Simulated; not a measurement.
# SiH2 (singlet): B2PLYP, RKS PBE0, RPA-PBE over a scan of the distance Si1–H2, cc-pVDZ

Aim: run SiH2 (singlet) with these functionals over a scan of the distance Si1–H2, and hold them against the top wave-function level at the same points.

Computed with an electronic-structure code, Gaussian basis. Level: cc-pVDZ, all electrons in the functionals, frozen cores in the correlation of double hybrids and RPA.

The runs, in order: B2PLYP, RKS PBE0, RPA-PBE, at 1.223 Å; 1.341 Å; 1.526 Å; 1.673 Å; 1.850 Å; 2.123 Å; 2.461 Å; 2.789 Å; 3.293 Å; 4.139 Å; 5.175 Å.

15 further runs of the same task are left out: 2 for a mislabelled method, 8 that didn't finish, 5 set aside as unsound or not needed.

**1. The geometry**

The geometry derives from a PBE0/def2-TZVP stationary point (not a proven minimum). One bond is set to the value named and the two fragments are kept rigid.

3 atoms, charge 0, spin multiplicity 1.

Atoms are counted from 1 here; the program's logs count them from 0.

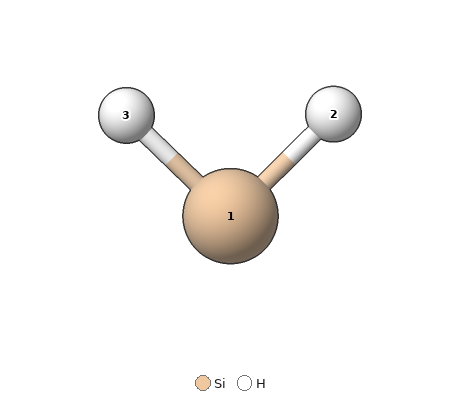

The structure; silicon light orange, hydrogen white; atoms are numbered from 1 in the order of the file.

No dispersion term is added.

The geometry shown and the zero of energy belong to the point 1.526 Å. The yardstick, FCI, and other wave-function levels (R restricted, U unrestricted, valence and pair active spaces) come from earlier runs.

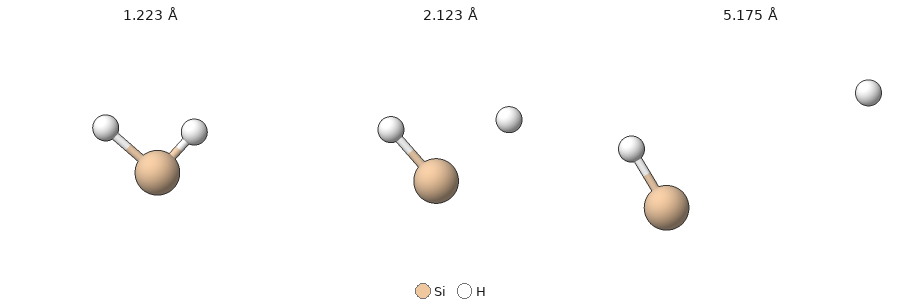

Three points of the scan; sticks are drawn by distance.

**2. B2PLYP, 1.223 Å**

in.yaml reads:

```yaml
crystal:
  periodic: [false, false, false]
  atoms:
    - {symbol: Si, position_ang: [0.000000, -0.064390, -0.007238]}
    - {symbol: H, position_ang: [0.000000, 0.791252, -0.881084]}
    - {symbol: H, position_ang: [0.000000, 1.002914, 1.082774]}
basis:
  gaussian: {orbitals: cc-pVDZ}
magnetization: {spin_polarized: true, initial_magnetization: 0}
hamiltonian: {xc: {name: B2PLYP}}
correlation: {electrons: outside_noble_gas}
```

Command:

```sh
dft run in.yaml --threads 1 --pin off --events-out ev --progress --plain --max-ram 2393MiB
```

Log, cut to the lines that bear on the results:

```text
Functional definition: B2PLYP
  name "B2PLYP"
  cite "Grimme, J. Chem. Phys. 124, 034108 (2006) doi:10.1063/1.2148954"
  cite "Becke, Phys. Rev. A 38, 3098 (1988) doi:10.1103/PhysRevA.38.3098"
  cite "Lee, Yang & Parr, Phys. Rev. B 37, 785 (1988) doi:10.1103/PhysRevB.37.785"
[...]
271 factors; integrals over basis functions are off by at most 1.1e-3 eV
[...]
mean field -7902.27302431 eV, -290.4031772903 hartree, gradient 1.8e-6 eV, S^2 0.136510; 4 other end points of the search recorded, 0 dependent functions left out
5 core orbitals not correlated: weight in the atoms' cores, before any rotation towards them, 1.000 or more for the frozen orbitals, at most 0.000 for the correlated occupied ones
reference -7902.27313821 eV, -290.4031814760 hartree; 3, 3 occupied and 20, 20 virtual orbitals, 271 factors
second order -2.90623109 eV of doubles, -0.00000000 eV of singles
Total energy: -7903.05782060 eV, -290.4320180221 hartree
```

Wall time 1.3 s (1 thread of Arm Neoverse V1, shared host).

From the report: ⟨S²⟩ of the determinant 0.137 (pure singlet: 0.00).

**3. B2PLYP, 1.341 Å**

in.yaml reads:

```yaml
crystal:
  periodic: [false, false, false]
  atoms:
    - {symbol: Si, position_ang: [0.000000, -0.067154, -0.004415]}
    - {symbol: H, position_ang: [0.000000, 0.871043, -0.962573]}
    - {symbol: H, position_ang: [0.000000, 1.000150, 1.085597]}
basis:
  gaussian: {orbitals: cc-pVDZ}
magnetization: {spin_polarized: true, initial_magnetization: 0}
hamiltonian: {xc: {name: B2PLYP}}
correlation: {electrons: outside_noble_gas}
```

Launched as before.

Log, cut to the lines that bear on the results:

```text
Functional definition: B2PLYP
  name "B2PLYP"
  cite "Grimme, J. Chem. Phys. 124, 034108 (2006) doi:10.1063/1.2148954"
  cite "Becke, Phys. Rev. A 38, 3098 (1988) doi:10.1103/PhysRevA.38.3098"
  cite "Lee, Yang & Parr, Phys. Rev. B 37, 785 (1988) doi:10.1103/PhysRevB.37.785"
[...]
271 factors; integrals over basis functions are off by at most 1.1e-3 eV
[...]
mean field -7903.06269086 eV, -290.4321970007 hartree, gradient 9.7e-7 eV, S^2 0.098713; 4 other end points of the search recorded, 0 dependent functions left out
5 core orbitals not correlated: weight in the atoms' cores, before any rotation towards them, 1.000 or more for the frozen orbitals, at most 0.000 for the correlated occupied ones
reference -7903.06280568 eV, -290.4322012202 hartree; 3, 3 occupied and 20, 20 virtual orbitals, 271 factors
second order -2.94030293 eV of doubles, -0.00000000 eV of singles
Total energy: -7903.85668747 eV, -290.4613758380 hartree
```

Wall time 1.4 s (1 thread of Arm Neoverse V1, shared host).

From the report: ⟨S²⟩ of the determinant 0.099 (pure singlet: 0.00).

**4. B2PLYP, 1.526 Å**

in.yaml reads:

```yaml
crystal:
  periodic: [false, false, false]
  atoms:
    - {symbol: Si, position_ang: [0.000000, -0.071477, 0.000000]}
    - {symbol: H, position_ang: [0.000000, 0.995827, -1.090012]}
    - {symbol: H, position_ang: [0.000000, 0.995827, 1.090012]}
basis:
  gaussian: {orbitals: cc-pVDZ}
magnetization: {spin_polarized: true, initial_magnetization: 0}
hamiltonian: {xc: {name: B2PLYP}}
correlation: {electrons: outside_noble_gas}
```

Same command.

Log, cut to the lines that bear on the results:

```text
Functional definition: B2PLYP
  name "B2PLYP"
  cite "Grimme, J. Chem. Phys. 124, 034108 (2006) doi:10.1063/1.2148954"
  cite "Becke, Phys. Rev. A 38, 3098 (1988) doi:10.1103/PhysRevA.38.3098"
  cite "Lee, Yang & Parr, Phys. Rev. B 37, 785 (1988) doi:10.1103/PhysRevB.37.785"
[...]
271 factors; integrals over basis functions are off by at most 1.3e-3 eV
[...]
mean field -7903.42438381 eV, -290.4454889716 hartree, gradient 7.2e-7 eV, S^2 0.042299; 4 other end points of the search recorded, 0 dependent functions left out
5 core orbitals not correlated: weight in the atoms' cores, before any rotation towards them, 1.000 or more for the frozen orbitals, at most 0.000 for the correlated occupied ones
reference -7903.42449747 eV, -290.4454931487 hartree; 3, 3 occupied and 20, 20 virtual orbitals, 271 factors
second order -3.00962830 eV of doubles, -0.00000000 eV of singles
Total energy: -7904.23709711 eV, -290.4753556346 hartree
```

Wall time 1.4 s (1 thread of Arm Neoverse V1, shared host).

From the report: ⟨S²⟩ of the determinant 0.042 (pure singlet: 0.00).

**5. B2PLYP, 1.673 Å**

in.yaml reads:

```yaml
crystal:
  periodic: [false, false, false]
  atoms:
    - {symbol: Si, position_ang: [0.000000, -0.074932, 0.003528]}
    - {symbol: H, position_ang: [0.000000, 1.095541, -1.191848]}
    - {symbol: H, position_ang: [0.000000, 0.992372, 1.093540]}
basis:
  gaussian: {orbitals: cc-pVDZ}
magnetization: {spin_polarized: true, initial_magnetization: 0}
hamiltonian: {xc: {name: B2PLYP}}
correlation: {electrons: outside_noble_gas}
```

Launched as before.

Log, cut to the lines that bear on the results:

```text
Functional definition: B2PLYP
  name "B2PLYP"
  cite "Grimme, J. Chem. Phys. 124, 034108 (2006) doi:10.1063/1.2148954"
  cite "Becke, Phys. Rev. A 38, 3098 (1988) doi:10.1103/PhysRevA.38.3098"
  cite "Lee, Yang & Parr, Phys. Rev. B 37, 785 (1988) doi:10.1103/PhysRevB.37.785"
[...]
272 factors; integrals over basis functions are off by at most 1.1e-3 eV
[...]
mean field -7903.29506498 eV, -290.4407365921 hartree, gradient 5.4e-9 eV, S^2 0.001068; 4 other end points of the search recorded, 0 dependent functions left out
5 core orbitals not correlated: weight in the atoms' cores, before any rotation towards them, 1.000 or more for the frozen orbitals, at most 0.000 for the correlated occupied ones
reference -7903.29518178 eV, -290.4407408844 hartree; 3, 3 occupied and 20, 20 virtual orbitals, 272 factors
second order -3.07439106 eV of doubles, -0.00000000 eV of singles
Total energy: -7904.12526736 eV, -290.4712459670 hartree
```

It took 2.8 s on 1 thread of Arm Neoverse V1, shared host.

From the report: ⟨S²⟩ of the determinant 0.001 (pure singlet: 0.00).

From 1.526 Å: +2.6 kcal/mol.

**6. B2PLYP, 1.850 Å**

in.yaml reads:

```yaml
crystal:
  periodic: [false, false, false]
  atoms:
    - {symbol: Si, position_ang: [0.000000, -0.079078, 0.007763]}
    - {symbol: H, position_ang: [0.000000, 1.215228, -1.314081]}
    - {symbol: H, position_ang: [0.000000, 0.988226, 1.097775]}
basis:
  gaussian: {orbitals: cc-pVDZ}
magnetization: {spin_polarized: true, initial_magnetization: 0}
hamiltonian: {xc: {name: B2PLYP}}
correlation: {electrons: outside_noble_gas}
```

Same command.

Log, cut to the lines that bear on the results:

```text
Functional definition: B2PLYP
  name "B2PLYP"
  cite "Grimme, J. Chem. Phys. 124, 034108 (2006) doi:10.1063/1.2148954"
  cite "Becke, Phys. Rev. A 38, 3098 (1988) doi:10.1103/PhysRevA.38.3098"
  cite "Lee, Yang & Parr, Phys. Rev. B 37, 785 (1988) doi:10.1103/PhysRevB.37.785"
[...]
272 factors; integrals over basis functions are off by at most 1.2e-3 eV
[...]
mean field -7902.90878394 eV, -290.4265410258 hartree, gradient 6.2e-6 eV, S^2 0.000000; 2 other end points of the search recorded, 0 dependent functions left out
5 core orbitals not correlated: weight in the atoms' cores, before any rotation towards them, 1.000 or more for the frozen orbitals, at most 0.000 for the correlated occupied ones
reference -7902.90890434 eV, -290.4265454506 hartree; 3, 3 occupied and 20, 20 virtual orbitals, 272 factors
second order -3.12111314 eV of doubles, -0.00000000 eV of singles
Total energy: -7903.75160489 eV, -290.4575141246 hartree
```

Wall time 1 s (1 thread of Arm Neoverse V1, shared host).

From the report: ⟨S²⟩ of the determinant 0.000 (pure singlet: 0.00).

From 1.526 Å: +11.2 kcal/mol.

**7. B2PLYP, 2.123 Å**

in.yaml reads:

```yaml
crystal:
  periodic: [false, false, false]
  atoms:
    - {symbol: Si, position_ang: [0.000000, -0.085474, 0.014294]}
    - {symbol: H, position_ang: [0.000000, 1.399830, -1.502611]}
    - {symbol: H, position_ang: [0.000000, 0.981830, 1.104306]}
basis:
  gaussian: {orbitals: cc-pVDZ}
magnetization: {spin_polarized: true, initial_magnetization: 0}
hamiltonian: {xc: {name: B2PLYP}}
correlation: {electrons: outside_noble_gas}
```

The command is unchanged.

Log, cut to the lines that bear on the results:

```text
Functional definition: B2PLYP
  name "B2PLYP"
  cite "Grimme, J. Chem. Phys. 124, 034108 (2006) doi:10.1063/1.2148954"
  cite "Becke, Phys. Rev. A 38, 3098 (1988) doi:10.1103/PhysRevA.38.3098"
  cite "Lee, Yang & Parr, Phys. Rev. B 37, 785 (1988) doi:10.1103/PhysRevB.37.785"
[...]
272 factors; integrals over basis functions are off by at most 1.5e-3 eV
[...]
mean field -7902.13542121 eV, -290.3981204696 hartree, gradient 1.8e-6 eV, S^2 0.000000; 4 other end points of the search recorded, 0 dependent functions left out
5 core orbitals not correlated: weight in the atoms' cores, before any rotation towards them, 1.000 or more for the frozen orbitals, at most 0.000 for the correlated occupied ones
reference -7902.13554375 eV, -290.3981249729 hartree; 3, 3 occupied and 20, 20 virtual orbitals, 272 factors
second order -3.22327823 eV of doubles, -0.00000000 eV of singles
Total energy: -7903.00582887 eV, -290.4301073612 hartree
```

It took 1 s on 1 thread of Arm Neoverse V1, shared host.

From the report: ⟨S²⟩ of the determinant 0.000 (pure singlet: 0.00).

From 1.526 Å: +28.4 kcal/mol.

**8. B2PLYP, 2.461 Å**

in.yaml reads:

```yaml
crystal:
  periodic: [false, false, false]
  atoms:
    - {symbol: Si, position_ang: [0.000000, -0.093392, 0.022381]}
    - {symbol: H, position_ang: [0.000000, 1.628385, -1.736028]}
    - {symbol: H, position_ang: [0.000000, 0.973912, 1.112393]}
basis:
  gaussian: {orbitals: cc-pVDZ}
magnetization: {spin_polarized: true, initial_magnetization: 0}
hamiltonian: {xc: {name: B2PLYP}}
correlation: {electrons: outside_noble_gas}
```

The command is unchanged.

Log, cut to the lines that bear on the results:

```text
Functional definition: B2PLYP
  name "B2PLYP"
  cite "Grimme, J. Chem. Phys. 124, 034108 (2006) doi:10.1063/1.2148954"
  cite "Becke, Phys. Rev. A 38, 3098 (1988) doi:10.1103/PhysRevA.38.3098"
  cite "Lee, Yang & Parr, Phys. Rev. B 37, 785 (1988) doi:10.1103/PhysRevB.37.785"
[...]
272 factors; integrals over basis functions are off by at most 1.0e-3 eV
[...]
mean field -7901.23963078 eV, -290.3652007784 hartree, gradient 4.3e-6 eV, S^2 0.308956; 8 other end points of the search recorded, 0 dependent functions left out
5 core orbitals not correlated: weight in the atoms' cores, before any rotation towards them, 1.000 or more for the frozen orbitals, at most 0.000 for the correlated occupied ones
reference -7901.23975805 eV, -290.3652054558 hartree; 3, 3 occupied and 20, 20 virtual orbitals, 272 factors
second order -2.91096916 eV of doubles, -0.00000000 eV of singles
Total energy: -7902.02571973 eV, -290.3940890145 hartree
```

Wall time 1.7 s (1 thread of Arm Neoverse V1, shared host).

From the report: ⟨S²⟩ of the determinant 0.309 (pure singlet: 0.00).

From 1.526 Å: +51.0 kcal/mol.

**9. B2PLYP, 2.789 Å**

in.yaml reads:

```yaml
crystal:
  periodic: [false, false, false]
  atoms:
    - {symbol: Si, position_ang: [0.000000, -0.101076, 0.030229]}
    - {symbol: H, position_ang: [0.000000, 1.850178, -1.962540]}
    - {symbol: H, position_ang: [0.000000, 0.966228, 1.120241]}
basis:
  gaussian: {orbitals: cc-pVDZ}
magnetization: {spin_polarized: true, initial_magnetization: 0}
hamiltonian: {xc: {name: B2PLYP}}
correlation: {electrons: outside_noble_gas}
```

Launched as before.

Log, cut to the lines that bear on the results:

```text
Functional definition: B2PLYP
  name "B2PLYP"
  cite "Grimme, J. Chem. Phys. 124, 034108 (2006) doi:10.1063/1.2148954"
  cite "Becke, Phys. Rev. A 38, 3098 (1988) doi:10.1103/PhysRevA.38.3098"
  cite "Lee, Yang & Parr, Phys. Rev. B 37, 785 (1988) doi:10.1103/PhysRevB.37.785"
[...]
273 factors; integrals over basis functions are off by at most 1.0e-3 eV
[...]
mean field -7900.78159022 eV, -290.3483680985 hartree, gradient 2.3e-6 eV, S^2 0.670837; 9 other end points of the search recorded, 0 dependent functions left out
5 core orbitals not correlated: weight in the atoms' cores, before any rotation towards them, 1.000 or more for the frozen orbitals, at most 0.000 for the correlated occupied ones
reference -7900.78172128 eV, -290.3483729147 hartree; 3, 3 occupied and 20, 20 virtual orbitals, 273 factors
second order -2.52594523 eV of doubles, -0.00000000 eV of singles
Total energy: -7901.46372649 eV, -290.3734361440 hartree
```

Wall time 2.4 s (1 thread of Arm Neoverse V1, shared host).

From the report: ⟨S²⟩ of the determinant 0.671 (pure singlet: 0.00). The determinant is far from a pure spin state, so its energy mixes those of several spin states (harmless only where they are near-degenerate, as at dissociation).

From 1.526 Å: +64.0 kcal/mol.

**10. B2PLYP, 3.293 Å**

in.yaml reads:

```yaml
crystal:
  periodic: [false, false, false]
  atoms:
    - {symbol: Si, position_ang: [0.000000, -0.112883, 0.042287]}
    - {symbol: H, position_ang: [0.000000, 2.190982, -2.310595]}
    - {symbol: H, position_ang: [0.000000, 0.954421, 1.132299]}
basis:
  gaussian: {orbitals: cc-pVDZ}
magnetization: {spin_polarized: true, initial_magnetization: 0}
hamiltonian: {xc: {name: B2PLYP}}
correlation: {electrons: outside_noble_gas}
```

Same command.

Log, cut to the lines that bear on the results:

```text
Functional definition: B2PLYP
  name "B2PLYP"
  cite "Grimme, J. Chem. Phys. 124, 034108 (2006) doi:10.1063/1.2148954"
  cite "Becke, Phys. Rev. A 38, 3098 (1988) doi:10.1103/PhysRevA.38.3098"
  cite "Lee, Yang & Parr, Phys. Rev. B 37, 785 (1988) doi:10.1103/PhysRevB.37.785"
[...]
274 factors; integrals over basis functions are off by at most 1.0e-3 eV
[...]
mean field -7900.49558650 eV, -290.3378576557 hartree, gradient 2.5e-6 eV, S^2 0.904268; 10 other end points of the search recorded, 0 dependent functions left out
5 core orbitals not correlated: weight in the atoms' cores, before any rotation towards them, 1.000 or more for the frozen orbitals, at most 0.000 for the correlated occupied ones
reference -7900.49572348 eV, -290.3378626897 hartree; 3, 3 occupied and 20, 20 virtual orbitals, 274 factors
second order -2.33923859 eV of doubles, -0.00000000 eV of singles
Total energy: -7901.12731790 eV, -290.3610733565 hartree
```

It took 2.5 s on 1 thread of Arm Neoverse V1, shared host.

From the report: ⟨S²⟩ of the determinant 0.904 (pure singlet: 0.00). The determinant is far from a pure spin state, so its energy mixes those of several spin states (harmless only where they are near-degenerate, as at dissociation).

From 1.526 Å: +71.7 kcal/mol.

**11. B2PLYP, 4.139 Å**

in.yaml reads:

```yaml
crystal:
  periodic: [false, false, false]
  atoms:
    - {symbol: Si, position_ang: [0.000000, -0.132702, 0.062528]}
    - {symbol: H, position_ang: [0.000000, 2.763046, -2.894830]}
    - {symbol: H, position_ang: [0.000000, 0.934602, 1.152540]}
basis:
  gaussian: {orbitals: cc-pVDZ}
magnetization: {spin_polarized: true, initial_magnetization: 0}
hamiltonian: {xc: {name: B2PLYP}}
correlation: {electrons: outside_noble_gas}
```

Same command.

Log, cut to the lines that bear on the results:

```text
Functional definition: B2PLYP
  name "B2PLYP"
  cite "Grimme, J. Chem. Phys. 124, 034108 (2006) doi:10.1063/1.2148954"
  cite "Becke, Phys. Rev. A 38, 3098 (1988) doi:10.1103/PhysRevA.38.3098"
  cite "Lee, Yang & Parr, Phys. Rev. B 37, 785 (1988) doi:10.1103/PhysRevB.37.785"
[...]
274 factors; integrals over basis functions are off by at most 1.1e-3 eV
[...]
mean field -7900.38005209 eV, -290.3336118444 hartree, gradient 1.3e-8 eV, S^2 0.995235; 11 other end points of the search recorded, 0 dependent functions left out
5 core orbitals not correlated: weight in the atoms' cores, before any rotation towards them, 1.000 or more for the frozen orbitals, at most 0.000 for the correlated occupied ones
reference -7900.38019992 eV, -290.3336172772 hartree; 3, 3 occupied and 20, 20 virtual orbitals, 274 factors
second order -2.28111160 eV of doubles, -0.00000000 eV of singles
Total energy: -7900.99610006 eV, -290.3562511896 hartree
```

It took 4.2 s on 1 thread of Arm Neoverse V1, shared host.

From the report: ⟨S²⟩ of the determinant 0.995 (pure singlet: 0.00). The determinant is far from a pure spin state, so its energy mixes those of several spin states (harmless only where they are near-degenerate, as at dissociation).

From 1.526 Å: +74.7 kcal/mol.

**12. B2PLYP, 5.175 Å**

in.yaml reads:

```yaml
crystal:
  periodic: [false, false, false]
  atoms:
    - {symbol: Si, position_ang: [0.000000, -0.156972, 0.087314]}
    - {symbol: H, position_ang: [0.000000, 3.463587, -3.610276]}
    - {symbol: H, position_ang: [0.000000, 0.910332, 1.177326]}
basis:
  gaussian: {orbitals: cc-pVDZ}
magnetization: {spin_polarized: true, initial_magnetization: 0}
hamiltonian: {xc: {name: B2PLYP}}
correlation: {electrons: outside_noble_gas}
```

Same command.

Log, cut to the lines that bear on the results:

```text
Functional definition: B2PLYP
  name "B2PLYP"
  cite "Grimme, J. Chem. Phys. 124, 034108 (2006) doi:10.1063/1.2148954"
  cite "Becke, Phys. Rev. A 38, 3098 (1988) doi:10.1103/PhysRevA.38.3098"
  cite "Lee, Yang & Parr, Phys. Rev. B 37, 785 (1988) doi:10.1103/PhysRevB.37.785"
[...]
272 factors; integrals over basis functions are off by at most 1.1e-3 eV
[...]
mean field -7900.36077685 eV, -290.3329034923 hartree, gradient 4.0e-10 eV, S^2 1.006505; 10 other end points of the search recorded, 0 dependent functions left out
5 core orbitals not correlated: weight in the atoms' cores, before any rotation towards them, 1.000 or more for the frozen orbitals, at most 0.000 for the correlated occupied ones
reference -7900.36093736 eV, -290.3329093908 hartree; 3, 3 occupied and 20, 20 virtual orbitals, 272 factors
second order -2.27462201 eV of doubles, -0.00000000 eV of singles
Total energy: -7900.97508530 eV, -290.3554789114 hartree
```

Run time: 4.6 s. Hardware: 1 thread of Arm Neoverse V1, shared host.

From the report: ⟨S²⟩ of the determinant 1.007 (pure singlet: 0.00). The determinant is far from a pure spin state, so its energy mixes those of several spin states (harmless only where they are near-degenerate, as at dissociation).

From 1.526 Å: +75.2 kcal/mol.

**13. RKS PBE0, 1.223 Å**

in.yaml reads:

```yaml
crystal:
  periodic: [false, false, false]
  atoms:
    - {symbol: Si, position_ang: [0.000000, -0.064390, -0.007238]}
    - {symbol: H, position_ang: [0.000000, 0.791252, -0.881084]}
    - {symbol: H, position_ang: [0.000000, 1.002914, 1.082774]}
basis:
  gaussian: {orbitals: cc-pVDZ}
hamiltonian: {xc: {name: PBE0}}
```

The command is unchanged.

Log, cut to the lines that bear on the results:

```text
Functional definition: PBE0
  name "PBE0"
  cite "Adamo & Barone, J. Chem. Phys. 110, 6158 (1999) doi:10.1063/1.478522"
  cite "Perdew, Burke & Ernzerhof, Phys. Rev. Lett. 77, 3865 (1996) doi:10.1103/PhysRevLett.77.3865"
  parent pbe
[...]
271 factors; integrals over basis functions are off by at most 1.1e-3 eV
[...]
mean field -7903.08828266 eV, -290.4331374819 hartree, gradient 1.9e-5 eV, S^2 0.000000; 0 other end points of the search recorded, 0 dependent functions left out
reference -7903.08830191 eV, -290.4331381896 hartree; 8, 8 occupied and 20, 20 virtual orbitals, 271 factors
Total energy: -7903.08830191 eV, -290.4331381896 hartree
```

It took 0.33 s on 1 thread of Arm Neoverse V1, shared host.

**14. RKS PBE0, 1.341 Å**

in.yaml reads:

```yaml
crystal:
  periodic: [false, false, false]
  atoms:
    - {symbol: Si, position_ang: [0.000000, -0.067154, -0.004415]}
    - {symbol: H, position_ang: [0.000000, 0.871043, -0.962573]}
    - {symbol: H, position_ang: [0.000000, 1.000150, 1.085597]}
basis:
  gaussian: {orbitals: cc-pVDZ}
hamiltonian: {xc: {name: PBE0}}
```

Launched as before.

Log, cut to the lines that bear on the results:

```text
Functional definition: PBE0
  name "PBE0"
  cite "Adamo & Barone, J. Chem. Phys. 110, 6158 (1999) doi:10.1063/1.478522"
  cite "Perdew, Burke & Ernzerhof, Phys. Rev. Lett. 77, 3865 (1996) doi:10.1103/PhysRevLett.77.3865"
  parent pbe
[...]
271 factors; integrals over basis functions are off by at most 1.1e-3 eV
[...]
mean field -7903.90290486 eV, -290.4630742957 hartree, gradient 1.8e-5 eV, S^2 0.000000; 0 other end points of the search recorded, 0 dependent functions left out
reference -7903.90292428 eV, -290.4630750096 hartree; 8, 8 occupied and 20, 20 virtual orbitals, 271 factors
Total energy: -7903.90292428 eV, -290.4630750096 hartree
```

It took 0.33 s on 1 thread of Arm Neoverse V1, shared host.

(Continued in part 2 of 3.)
